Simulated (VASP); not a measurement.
# FeC₂N₂S₂: which moments are parallel?

FeC₂N₂S₂ (space group C2/m, No. 12). Collinear spins, LDA+U in VASP. Arrows show the moments; their direction in space is only a way to draw them. Other atoms are drawn small. Thin lines mark a cell that repeats in the calculation.

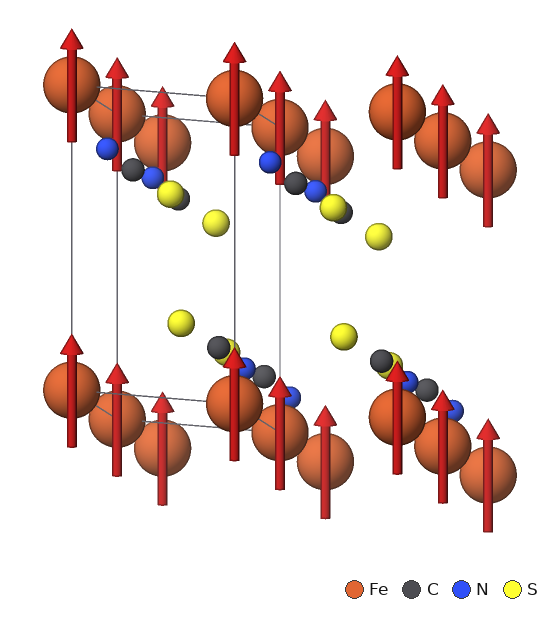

The Fe atoms carry 3.73 μB each, as VASP attributes them to the atoms. The cell that ran holds one such atom, so the moments of all Fe atoms are parallel by construction. One run doesn't tell whether another order has a lower energy.

The run (VASP, SCF, LDA+U, spin-polarised, FeC2S2N2, 7 atoms, k-mesh 5×5×3, cutoff 480 eV) took 2.7 min on 1 MPI rank of AMD EPYC 7R43 (Zen 3), shared host.
